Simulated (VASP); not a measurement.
**Bismuth with PBEsol: from relaxation to properties**

How well does PBEsol reproduce what experiment finds for Bismuth? The cell is relaxed first, and properties follow on it. The steps: relaxing cell and atoms (PBEsol), second relaxation, single point with fields (PBEsol), bands along the symmetry lines (PBEsol), density of states (PBEsol), vibrations at Γ (PBEsol) and band structure (PBEsol + SOC). The start is a cell from a database of measured crystal structures.

Main program and level: VASP 6.6.1; PBEsol; plane waves and PAW (Bi_d), in the first sound run; inputs show where later runs differ.

The experiments to compare with:

“The Crystalline Structure of Thin Bismuth Layers Grown on Silicon (111) Substrates” (2022, pmc:9323643) quotes from earlier work for Bi, rhombohedral (rhombohedral powder, earlier literature): Raman mode (Eg) 69 cm⁻¹ [literature value for powder, quoted for comparison]; Raman mode (A1g) 94.5 cm⁻¹ [literature value for powder, quoted for comparison; the paper's table prints 94].

### 1. The structure

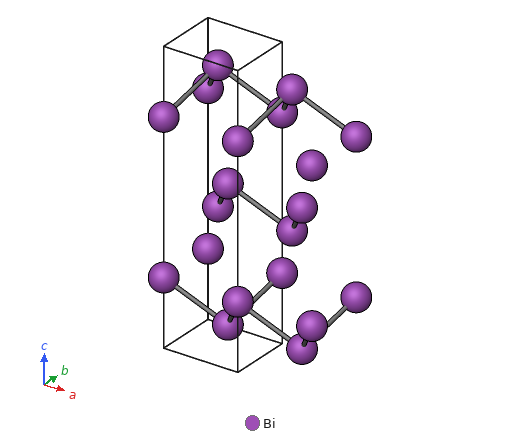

The starting structure, seen slightly off an axis (bismuth purple). 2×1×1 cells are drawn. This picture shows the conventional cell, with its axes. Bonds to atoms that aren't drawn are left out. Some periodic images of atoms are drawn too.

### 2. Relaxing cell and atoms (PBEsol)

The start need not lie at this functional's minimum. ISIF = 3 frees volume, shape and positions, and EDIFFG sets the threshold on forces and stress at which the search stops. PBEsol restores the gradient expansion of exchange and is tuned for the cells of solids.

File INCAR:

```
SYSTEM = Bi
PREC = Accurate
ENCUT = 400
EDIFF = 1E-06
NELM = 100
ISMEAR = 1
SIGMA = 0.2
LREAL = .FALSE.
ALGO = Normal
GGA = PS
NBANDS = 21
LORBIT = 11
LWAVE = .FALSE.
LCHARG = .FALSE.
KPAR = 2
IBRION = 2
NSW = 60
ISIF = 3
EDIFFG = -0.01
```

File POSCAR:

```
Bi
1.0
    2.2730000000      1.3123171619      3.9540000000
   -2.2730000000      1.3123171619      3.9540000000
    0.0000000000     -2.6246343237      3.9540000000
Bi
2
Direct
    0.2338900000      0.2338900000      0.2338900000
    0.7661100000      0.7661100000      0.7661100000
```

File KPOINTS:

```
Automatic mesh
0
Gamma
6 6 6
0 0 0
```

PAW data sets: Bi_d (PBE family, release 64).

Launch:

```sh
mpirun -np 2 vasp_std
```

Output:

```text
[banner, memory and clock lines left out]
running    2 mpi-ranks, on    1 nodes
 distrk:  each k-point on    1 cores,    2 groups
 distr:  one band on    1 cores,    1 groups

 POSCAR found type information on POSCAR Bi
 POSCAR found :  1 types and       2 ions
|                                                                             |
|               ----> ADVICE to this user running VASP <----                  |
|                                                                             |
|     You enforced a specific xc type in the INCAR file but a different       |
|     [... a line on the potential file left out ...]
|     I HOPE YOU KNOW WHAT YOU ARE DOING!                                     |
|                                                                             |

 LDA part: xc-table for (Slater+PW92), standard interpolation
 POSCAR, INCAR and KPOINTS ok, starting setup
 FFT: planning ... GRIDC
 FFT: planning ... GRID_SOFT
 FFT: planning ... GRID
 WAVECAR not read
 entering main loop
       N       E                     dE             d eps       ncg     rms          rms(c)
DAV:   1     0.277871027223E+03    0.27787E+03   -0.14393E+04  1360   0.146E+03
DAV:   2     0.145755727784E+02   -0.26330E+03   -0.25790E+03  1384   0.398E+02
DAV:   3    -0.786046161440E+01   -0.22436E+02   -0.22149E+02  1597   0.138E+02
DAV:   4    -0.860707475307E+01   -0.74661E+00   -0.74606E+00  1622   0.282E+01
DAV:   5    -0.863860746169E+01   -0.31533E-01   -0.31532E-01  1907   0.500E+00    0.107E+00
DAV:   6    -0.862613764604E+01    0.12470E-01   -0.20505E-02  1717   0.166E+00    0.627E-01
DAV:   7    -0.862124357428E+01    0.48941E-02   -0.14515E-02  1666   0.138E+00    0.120E-01
DAV:   8    -0.862123535748E+01    0.82168E-05   -0.16496E-03  1534   0.484E-01    0.203E-02
DAV:   9    -0.862124686452E+01   -0.11507E-04   -0.68571E-05  2052   0.633E-02    0.975E-03
DAV:  10    -0.862124569764E+01    0.11669E-05   -0.40752E-06  1283   0.198E-02    0.216E-03
DAV:  11    -0.862124586536E+01   -0.16773E-06   -0.48904E-07   992   0.767E-03
   1 F= -.86212459E+01 E0= -.86210370E+01  d E =-.862125E+01
 curvature:   0.00 expect dE= 0.000E+00 dE for cont linesearch  0.000E+00
 trial: gam= 0.00000 g(F)=  0.544E-04 g(S)=  0.877E-02 ort = 0.000E+00 (trialstep = 0.100E+01)
 search vector abs. value=  0.882E-02
 bond charge predicted
       N       E                     dE             d eps       ncg     rms          rms(c)
DAV:   1    -0.885684060979E+01   -0.23559E+00   -0.61478E+00  1544   0.361E+01    0.252E+00
DAV:   2    -0.865817797796E+01    0.19866E+00   -0.37027E-01  1564   0.922E+00    0.102E+00
DAV:   3    -0.862275663594E+01    0.35421E-01   -0.15233E-01  1792   0.545E+00    0.108E-01
DAV:   4    -0.862299338182E+01   -0.23675E-03   -0.37898E-03  1444   0.581E-01    0.537E-02
DAV:   5    -0.862322599428E+01   -0.23261E-03   -0.90617E-04  1608   0.267E-01    0.353E-02
DAV:   6    -0.862322235086E+01    0.36434E-05   -0.58767E-05  1556   0.863E-02    0.482E-03
DAV:   7    -0.862322170416E+01    0.64669E-06   -0.93852E-06  1624   0.286E-02
   2 F= -.86232217E+01 E0= -.86230099E+01  d E =-.197584E-02
[... from here on, the cycles between the ionic steps are left out ...]
   3 F= -.86241046E+01 E0= -.86238952E+01  d E =-.285878E-02
   4 F= -.86246727E+01 E0= -.86244809E+01  d E =-.568058E-03
   5 F= -.86250542E+01 E0= -.86248928E+01  d E =-.949549E-03
   6 F= -.86250595E+01 E0= -.86249018E+01  d E =-.954835E-03
   7 F= -.86250599E+01 E0= -.86249035E+01  d E =-.955249E-03
   8 F= -.86250960E+01 E0= -.86249398E+01  d E =-.361030E-04
   9 F= -.86250960E+01 E0= -.86249390E+01  d E =-.361460E-04
  10 F= -.86251073E+01 E0= -.86249508E+01  d E =-.473641E-04
  11 F= -.86251055E+01 E0= -.86249492E+01  d E =-.455552E-04
 curvature:  -2.05 expect dE=-0.111E-03 dE for cont linesearch -0.886E-06
 trial: gam= 1.31743 g(F)=  0.699E-07 g(S)=  0.542E-04 ort = 0.414E-05 (trialstep = 0.414E+00)
 search vector abs. value=  0.134E-03
 bond charge predicted
       N       E                     dE             d eps       ncg     rms          rms(c)
DAV:   1    -0.862534292708E+01   -0.23776E-03   -0.75996E-03  1584   0.106E+00    0.768E-02
DAV:   2    -0.862517084060E+01    0.17209E-03   -0.40886E-04  1549   0.319E-01    0.379E-02
DAV:   3    -0.862511972771E+01    0.51113E-04   -0.16830E-04  1835   0.198E-01    0.825E-03
DAV:   4    -0.862512093804E+01   -0.12103E-05   -0.19703E-05  1535   0.477E-02    0.269E-03
DAV:   5    -0.862512102975E+01   -0.91713E-07   -0.11263E-06   717   0.174E-02
  12 F= -.86251210E+01 E0= -.86249638E+01  d E =-.155778E-04
 trial-energy change:   -0.000016  1 .order   -0.000019   -0.000025   -0.000013
 step:   0.8401(harm=  0.8401)  dis= 0.00028  next Energy=    -8.625131 (dE=-0.251E-04)
 reached required accuracy - stopping structural energy minimisation
```

Run time: 81 s. Hardware: 2 MPI ranks of AMD EPYC 7R13 (Zen 3), shared host; peak memory 0.33 GiB; 2.7 min of CPU time.

Lines that name or quote the potential files are left out of all logs, and their timing lines are given in words.

From OUTCAR (step 2):

```text
ion  position               nearest neighbor table
   1  0.234  0.234  0.234-   2 3.07   2 3.07   2 3.07   2 3.53   2 3.53   2 3.53
   2  0.766  0.766  0.766-   1 3.07   1 3.07   1 3.07   1 3.53   1 3.53   1 3.53

  LATTYP: Found a trigonal (rhomboedric) cell.
 ALAT       =     4.7458214603
 COS(alpha) =     0.5412183115

 Subroutine GETGRP returns: Found 12 space group operations
 (whereof 12 operations were pure point group operations)

The static configuration has the point symmetry D_3d.

 Found     32 irreducible k-points:

   k-points           NKPTS =     32   k-points in BZ     NKDIM =     32   number of bands    NBANDS=     21

   dimension x,y,z NGX =    32 NGY =   32 NGZ =   32
   dimension x,y,z NGXF=    64 NGYF=   64 NGZF=   64

   ENCUT  =  400.0 eV  29.40 Ry    5.42 a.u.   7.74  7.74  7.74*2*pi/ulx,y,z

   NELECT =      30.0000    total number of electrons

 k-points in reciprocal lattice and weights: Automatic mesh
   0.00000000  0.00000000  0.00000000       0.005
   0.16666667  0.00000000  0.00000000       0.028
   0.33333333 -0.00000000  0.00000000       0.028
   0.50000000  0.00000000  0.00000000       0.014
   0.16666667  0.16666667  0.00000000       0.028
   0.33333333  0.16666667  0.00000000       0.056
   0.50000000  0.16666667  0.00000000       0.056
  -0.33333333  0.16666667  0.00000000       0.056
  -0.16666667  0.16666667  0.00000000       0.028
[...]
-0.33333333  0.50000000  0.33333333       0.028
   0.50000000  0.50000000  0.50000000       0.005

 average (electrostatic) potential at core
       1-104.2034       2-104.2034

 E-fermi :   6.2684

 k-point     1 :       0.0000    0.0000    0.0000
  band No.  band energies     occupation
    ...
     11      -6.8545      2.00000
     12      -1.0943      2.00000
     13       4.7933      2.00000
     14       5.1236      2.00000
     15       5.1236      2.00000
     16       8.9278     -0.00000
     17       9.3401     -0.00000
     18       9.3401     -0.00000
     19      11.8909      0.00000
     20      12.0882      0.00000
    ...

 k-point     2 :       0.1667    0.0000    0.0000
  band No.  band energies     occupation
    ...
     11      -6.5896      2.00000
     12      -1.6929      2.00000
     13       4.8944      2.00000
     14       5.1134      2.00000
     15       5.1575      2.00000
     16       8.1898     -0.00000
     17       8.5679     -0.00000
     18       8.7303     -0.00000
     19      11.3063      0.00000
     20      11.9355      0.00000
    ...

 k-point     3 :       0.3333   -0.0000    0.0000
  band No.  band energies     occupation
    ...
     11      -5.8219      2.00000
     12      -3.0451      2.00000
     13       4.9470      2.00000
     14       5.1459      2.00000
     15       5.5030      2.00000
     16       6.8430     -0.00037
     17       7.4718     -0.00000
     18       7.7316     -0.00000
     19      12.1559      0.00000
     20      13.2235      0.00000
    ...

  Total       -0.0073145     -0.0073145     -0.0183282      0.0000000     -0.0000000      0.0000000
  in kB       -0.1689864     -0.1689864     -0.4234328      0.0000000     -0.0000000      0.0000000
  external PRESSURE =      -0.2538019 kB  Pullay stress =       0.0000000 kB

  energy-cutoff  :      400.00
  volume of cell :       69.35
      direct lattice vectors                 reciprocal lattice vectors
     2.257865691  1.303579365  3.926983511     0.221448070  0.127853103  0.084882794
    -2.257865691  1.303579365  3.926983511    -0.221448070  0.127853103  0.084882794
    -0.000000000 -2.607158729  3.926983511     0.000000000 -0.255706206  0.084882794

 POSITION                                       TOTAL-FORCE (eV/Angst)
 -----------------------------------------------------------------------------------
     -0.00000      0.00000      2.76802         0.000000     -0.000000     -0.001164
     -0.00000      0.00000      9.01293        -0.000000      0.000000      0.001164
 -----------------------------------------------------------------------------------
    total drift:                                0.000000      0.000000     -0.000000

  FREE ENERGIE OF THE ION-ELECTRON SYSTEM (eV)
  ---------------------------------------------------
  free  energy   TOTEN  =        -8.6251210298 eV

  energy  without entropy=       -8.6246494331  energy(sigma->0) =       -8.62496383

 reached required accuracy - stopping structural energy minimisation

 total charge
# of ion       s       p       d       tot
------------------------------------------
    1        1.525   1.359   9.914  12.798
    2        1.525   1.359   9.914  12.798
--------------------------------------------------
tot          3.050   2.718  19.828  25.596

[... 3 further parts left out ...]
```

CONTCAR:

```
Bi
   1.00000000000000
     2.2578656910481092    1.3035793645522040    3.9269835105187894
    -2.2578656910481092    1.3035793645522040    3.9269835105187894
    -0.0000000000000000   -2.6071587290057572    3.9269835105190154
  Bi
     2
Direct
     0.2349569256583281    0.2349569256583281    0.2349569256583281
     0.7650430743416721    0.7650430743416721    0.7650430743416721
```

The k-mesh is coarse for a metal. The PAW data sets were made with PBE, which is usual practice but a small mismatch for other functionals. The run keeps the 12 symmetry operations of its start, so it cannot find a distortion of lower symmetry.

Relaxation path:

```tsv
step	energy less that of the first step (eV)	largest force (eV/Å)	pressure (GPa)	volume (Å³)
1	0.0000	0.0238	-0.78	70.77
2	-0.0020	0.1222	0.51	69.01
3	-0.0029	0.0880	0.02	69.63
4	-0.0034	0.0548	0.02	69.53
5	-0.0038	0.0084	0.01	69.38
6	-0.0038	0.0013	-0.02	69.37
7	-0.0038	0.0008	0.01	69.36
8	-0.0038	0.0032	0.00	69.38
9	-0.0038	0.0064	-0.08	69.43
10	-0.0039	0.0017	-0.08	69.41
11	-0.0039	0.0009	-0.06	69.40
12	-0.0039	0.0012	-0.03	69.35
```

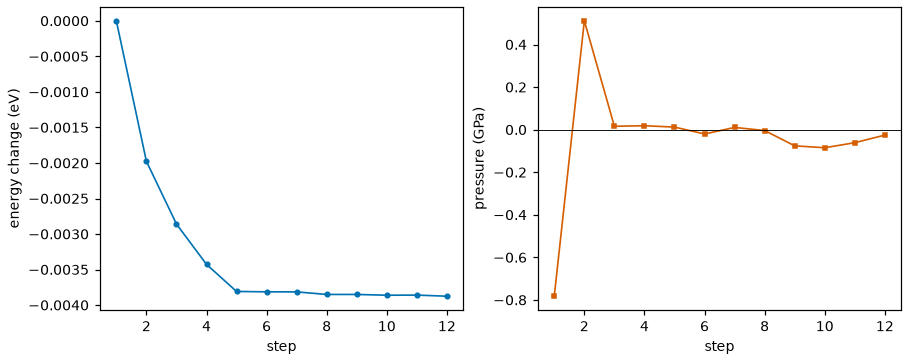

Energy and pressure along the relaxation.

```tsv
conventional cell, symmetrised	before	after	change
a (Å)	4.546	4.516	-0.7 %
b (Å)	4.546	4.516	-0.7 %
c (Å)	11.862	11.781	-0.7 %
volume (Å³/atom)	35.38	34.67	-2.0 %
```

The atoms that moved most (Å, as changes of fractional coordinates times the final cell):

```tsv
atom	dx	dy	dz	length
Bi1	0.000	0.000	0.013	0.013
Bi2	0.000	0.000	-0.013	0.013
```

Final coordinates:

```
Bi
1.0
     2.25787    1.30358    3.92698
    -2.25787    1.30358    3.92698
     0.00000   -2.60716    3.92698
Bi
2
Direct
  0.23496 0.23496 0.23496
  0.76504 0.76504 0.76504
```

Numbers from this step:

| Property | Result |
| --- | --- |
| electrons | 30 |
| bands | 21 |
| irreducible k-points | 32 |
| symmetry operations | 12 |
| free energy (TOTEN) | -8.625 eV |
| energy at zero smearing | -8.625 eV |
| Fermi energy | 6.268 eV |
| pressure | -0.02538 GPa |
| metallic | yes |
| SCF cycles over all ionic steps | 71 |

It ends with a largest force of 0.001 eV/Å and a pressure of -0.03 GPa. The volume lies -2.0 % from that of the database's start, which holds the thermal and zero-point expansion of its experiment.

### 3. Second relaxation

The basis stayed that of the start cell while the cell moved. A rerun from the cell reached resets it; the error of the finite cutoff stays.

INCAR is that of step 2.

File POSCAR:

```
Bi
1.0
    2.2578656910      1.3035793646      3.9269835105
   -2.2578656910      1.3035793646      3.9269835105
    0.0000000000     -2.6071587290      3.9269835105
Bi
2
Direct
    0.2349569257      0.2349569257      0.2349569257
    0.7650430743      0.7650430743      0.7650430743
```

KPOINTS is that of step 2.

Launch:

```sh
mpirun -np 2 vasp_std
```

Output:

```text
[banner, memory and clock lines left out]
running    2 mpi-ranks, on    1 nodes
 distrk:  each k-point on    1 cores,    2 groups
 distr:  one band on    1 cores,    1 groups

 POSCAR found type information on POSCAR Bi
 POSCAR found :  1 types and       2 ions
 [... a notice as in an earlier step ...]

 LDA part: xc-table for (Slater+PW92), standard interpolation
 POSCAR, INCAR and KPOINTS ok, starting setup
 FFT: planning ... GRIDC
 FFT: planning ... GRID_SOFT
 FFT: planning ... GRID
 WAVECAR not read
 entering main loop
       N       E                     dE             d eps       ncg     rms          rms(c)
DAV:   1     0.278069543856E+03    0.27807E+03   -0.14394E+04  1357   0.147E+03
DAV:   2     0.138497056018E+02   -0.26422E+03   -0.25878E+03  1384   0.401E+02
DAV:   3    -0.790321011268E+01   -0.21753E+02   -0.21541E+02  1569   0.136E+02
DAV:   4    -0.861340101331E+01   -0.71019E+00   -0.70970E+00  1614   0.276E+01
DAV:   5    -0.864203788230E+01   -0.28637E-01   -0.28636E-01  1897   0.477E+00    0.108E+00
DAV:   6    -0.862937277243E+01    0.12665E-01   -0.21072E-02  1716   0.164E+00    0.626E-01
DAV:   7    -0.862433253435E+01    0.50402E-02   -0.14455E-02  1662   0.139E+00    0.119E-01
DAV:   8    -0.862432345635E+01    0.90780E-05   -0.17089E-03  1549   0.486E-01    0.202E-02
DAV:   9    -0.862433524353E+01   -0.11787E-04   -0.72689E-05  2023   0.657E-02    0.112E-02
DAV:  10    -0.862433379718E+01    0.14464E-05   -0.46611E-06  1311   0.196E-02    0.209E-03
DAV:  11    -0.862433396515E+01   -0.16797E-06   -0.46363E-07   977   0.720E-03
   1 F= -.86243340E+01 E0= -.86241768E+01  d E =-.862433E+01
 curvature:   0.00 expect dE= 0.000E+00 dE for cont linesearch  0.000E+00
 trial: gam= 0.00000 g(F)=  0.790E-08 g(S)=  0.334E-04 ort = 0.000E+00 (trialstep = 0.100E+01)
 search vector abs. value=  0.334E-04
 bond charge predicted
       N       E                     dE             d eps       ncg     rms          rms(c)
DAV:   1    -0.862518301369E+01   -0.84922E-03   -0.22847E-02  1574   0.225E+00    0.151E-01
DAV:   2    -0.862446717689E+01    0.71584E-03   -0.13276E-03  1584   0.554E-01    0.618E-02
DAV:   3    -0.862433496958E+01    0.13221E-03   -0.56997E-04  1807   0.332E-01    0.727E-03
DAV:   4    -0.862433728855E+01   -0.23190E-05   -0.15132E-05  1494   0.385E-02    0.329E-03
DAV:   5    -0.862433971464E+01   -0.24261E-05   -0.37966E-06  1351   0.209E-02    0.239E-03
DAV:   6    -0.862433957149E+01    0.14315E-06   -0.40049E-07   797   0.103E-02
   2 F= -.86243396E+01 E0= -.86241811E+01  d E =-.560634E-05
 trial-energy change:   -0.000006  1 .order   -0.000006   -0.000033    0.000021
 step:   0.6141(harm=  0.6141)  dis= 0.00001  next Energy=    -8.624344 (dE=-0.103E-04)
 reached required accuracy - stopping structural energy minimisation
```

Run time: 18 s. Hardware: 2 MPI ranks; peak memory 0.32 GiB; 36 s of CPU time.

OUTCAR, selected parts (step 3):

```text
  LATTYP: Found a trigonal (rhomboedric) cell.
 ALAT       =     4.7136478581
 COS(alpha) =     0.5411064693

The static configuration has the point symmetry D_3d.

 Found     32 irreducible k-points:

   ENCUT  =  400.0 eV  29.40 Ry    5.42 a.u.   7.69  7.69  7.69*2*pi/ulx,y,z

   NELECT =      30.0000    total number of electrons

 E-fermi :   6.2865

 k-point     1 :       0.0000    0.0000    0.0000
  band No.  band energies     occupation
    ...
     11      -6.8471      2.00000
     12      -1.0704      2.00000
     13       4.8093      2.00000
     14       5.1380      2.00000
     15       5.1380      2.00000
     16       8.9474     -0.00000
     17       9.3611     -0.00000
     18       9.3611     -0.00000
     19      11.9098      0.00000
     20      12.1052      0.00000
    ...

 k-point     2 :       0.1667    0.0000   -0.0000
  band No.  band energies     occupation
    ...
     11      -6.5817      2.00000
     12      -1.6718      2.00000
     13       4.9102      2.00000
     14       5.1280      2.00000
     15       5.1738      2.00000
     16       8.2100     -0.00000
     17       8.5872     -0.00000
     18       8.7501     -0.00000
     19      11.3222      0.00000
     20      11.9544      0.00000
    ...

  Total        0.0183715      0.0183715      0.0079140      0.0000000      0.0000000      0.0000000
  in kB        0.4250763      0.4250763      0.1831115      0.0000000      0.0000000      0.0000000
  external PRESSURE =       0.3444214 kB  Pullay stress =       0.0000000 kB

  energy-cutoff  :      400.00
  volume of cell :       69.25
      direct lattice vectors                 reciprocal lattice vectors
     2.256914855  1.303030399  3.924347671     0.221541366  0.127906967  0.084939807
    -2.256914855  1.303030399  3.924347671    -0.221541366  0.127906967  0.084939807
     0.000000000 -2.606060798  3.924347671     0.000000000 -0.255813935  0.084939807

 POSITION                                       TOTAL-FORCE (eV/Angst)
 -----------------------------------------------------------------------------------
      0.00000      0.00000      2.76614         0.000000      0.000000      0.007101
      0.00000      0.00000      9.00690         0.000000     -0.000000     -0.007101
 -----------------------------------------------------------------------------------
    total drift:                                0.000000      0.000000     -0.000000

  FREE ENERGIE OF THE ION-ELECTRON SYSTEM (eV)
  ---------------------------------------------------
  free  energy   TOTEN  =        -8.6243395715 eV

  energy  without entropy=       -8.6238640211  energy(sigma->0) =       -8.62418105

 total charge
# of ion       s       p       d       tot
------------------------------------------
    1        1.525   1.360   9.914  12.799
    2        1.525   1.360   9.914  12.799
--------------------------------------------------
tot          3.049   2.720  19.828  25.598

[... 4 parts as in an earlier step ...]

[... 7 further parts left out ...]
```

CONTCAR:

```
Bi
   1.00000000000000
     2.2569148545636484    1.3030303989273930    3.9243476709619021
    -2.2569148545636484    1.3030303989273930    3.9243476709619021
     0.0000000000000000   -2.6060607976550045    3.9243476709619465
  Bi
     2
Direct
     0.2349557539039184    0.2349557539039184    0.2349557539039184
     0.7650442460960816    0.7650442460960816    0.7650442460960816
```

Little changed from the start: no atom moved by 0.005 Å and no cell edge by 0.1 %.

Numbers from this step:

| Quantity | Value |
| --- | --- |
| free energy (TOTEN) | -8.624 eV |
| energy at zero smearing | -8.624 eV |
| Fermi energy | 6.287 eV |
| pressure | 0.03444 GPa |
| SCF cycles over all ionic steps | 17 |

It ends with a largest force of 0.007 eV/Å and a pressure of 0.03 GPa.

(Part 1 of 3 ends here.)

[Lines on the potential files, build, host, timing and source positions are cut from VASP's logs without a mark.]

[Logs are printed without paths, hosts, clocks, repeated set-up lines and the standing remarks that a program may print on its own settings, such as how far it seeks lower states.]

[Hosts, paths, dates, database ids (printed as entryN), source tags and the programs' standing remarks are cut or masked in the printed files.]

[A measured line is paired with the nearest computed mode of its activity, which favours agreement.]

[In band tables of VASP the shares of atoms and orbitals are scaled to a sum of 1 inside the atoms' spheres.]
